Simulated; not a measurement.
# CH₂B (quartet): inputs that go wrong at distance B1–H3 = 2.230 Å

3 inputs are run for CH₂B (quartet) as typed; the log has to tell whether the result can be used and what must change.

The runs use an electronic-structure code, Gaussian basis; the settings change from run to run.

16 further runs of the same task are left out: 1 for a mislabelled method, 11 that didn't finish, 4 set aside as unsound or not needed.

## 1. The geometry

The geometry derives from a PBE0/def2-TZVP stationary point (not a proven minimum). One bond is set to the value named and the two fragments are kept rigid.

4 atoms, charge 0, spin multiplicity 4.

Atoms are counted from 1 here; the program's logs count them from 0.

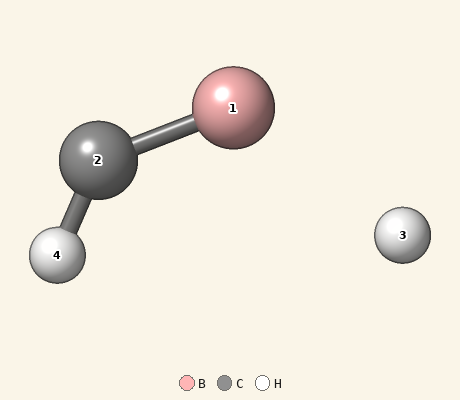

The geometry (boron pink, carbon grey, hydrogen white); atoms are numbered from 1 in the order of the file.

Coordinates:

```xyz
4
charge 0, multiplicity 4
B     0.0000   -0.1394    0.7792
C     0.0000   -0.0792   -0.7464
H     0.0000    1.7130    2.0208
H     0.0000    0.7261   -1.4844
```

## 2. Input 1

in.yaml reads:

```yaml
crystal:
  periodic: [false, false, false]
  atoms:
    - {symbol: B, position_ang: [0.000000, -0.139435, 0.779235]}
    - {symbol: C, position_ang: [0.000000, -0.079177, -0.746415]}
    - {symbol: H, position_ang: [0.000000, 1.712968, 2.020808]}
    - {symbol: H, position_ang: [0.000000, 0.726073, -1.484409]}
basis:
  gaussian: {orbitals: cc-pVDZ}
correlation: {method: sc_nevpt2, electrons: all, active_space: {window: {electrons: 5, orbitals: 5}}}
scf: {lower_state_search: full}
magnetization: {spin_polarized: true, initial_magnetization: 3}
```

Command:

```console
> dft run in.yaml --threads 1 --pin off --events-out ev --progress --plain --max-ram 2393MiB
```

Standard output:

```text
Error: invalid value for `correlation.active_space`: it starts from restricted Hartree–Fock orbitals; set hamiltonian.xc: hf without magnetization.spin_polarized
```

Wall time 0.03 s (1 thread of Arm Neoverse V2, shared host).

What is wrong: The run was refused. An active space is asked on unrestricted orbitals. Cure: drop spin_polarized: true.

## 3. Input 2

in.yaml reads:

```yaml
crystal:
  periodic: [false, false, false]
  atoms:
    - {symbol: B, position_ang: [0.000000, -0.139435, 0.779235]}
    - {symbol: C, position_ang: [0.000000, -0.079177, -0.746415]}
    - {symbol: H, position_ang: [0.000000, 1.712968, 2.020808]}
    - {symbol: H, position_ang: [0.000000, 0.726073, -1.484409]}
basis:
  gaussian: {orbitals: STO-3G}
magnetization: {spin_polarized: false, initial_magnetization: 4}
correlation: {method: ccsdt_q_b, electrons: outside_noble_gas}
scf: {lower_state_search: full}
output: {forces: true}
```

Same command.

Standard output:

```text
Error: a molecule whose nuclei and cores have a total charge of 13 cannot have a net charge of 0 together with 4 unpaired electrons
```

It took 0.03 s on 1 thread of Arm Neoverse V2, shared host.

**Diagnosis.** The run was refused. The number of unpaired electrons doesn't fit the electron count. Cure: make charge and initial_magnetization agree.

## 4. Input 3

in.yaml reads:

```yaml
crystal:
  periodic: [false, false, false]
  atoms:
    - {symbol: B, position_ang: [0.000000, -0.139435, 0.779235]}
    - {symbol: C, position_ang: [0.000000, -0.079177, -0.746415]}
    - {symbol: H, position_ang: [0.000000, 1.712968, 2.020808]}
    - {symbol: H, position_ang: [0.000000, 0.726073, -1.484409]}
basis:
  gaussian: {orbitals: STO-3G}
magnetization: {spin_polarized: false, initial_magnetization: 3}
hamiltonian: {pseudopotentials: {relativity: scalar}}
correlation: {method: ccsd_t, frozen_orbitals: {B: 0}}
```

The command is unchanged.

Standard output:

```text
Functional definition: HF
  name "HF"
  cite "Fock, Z. Phys. 61, 126 (1930) doi:10.1007/BF01340294"
  parent pbe
  exchange = exact_x
  correlation = 0
Error: "frozen_orbitals" has no count for C
```

It took 0.03 s on 1 thread of Arm Neoverse V2, shared host.

Diagnosis: The run was refused. The frozen-orbital counts are incomplete or too large. To mend it, leave frozen_orbitals out, or give each element a count that its core has.

## 5. How the runs ended

```tsv
input	level	ended	cause	time
1	NEVPT2(5,5)/cc-pVDZ	refused	an active space is asked on unrestricted orbitals	0.03 s
2	CCSDT(Q)/B on ROHF/STO-3G	refused	the number of unpaired electrons doesn't fit the electron count	0.03 s
3	CCSD(T) on ROHF/STO-3G	refused	the frozen-orbital counts are incomplete or too large	0.03 s
```

3 refused.
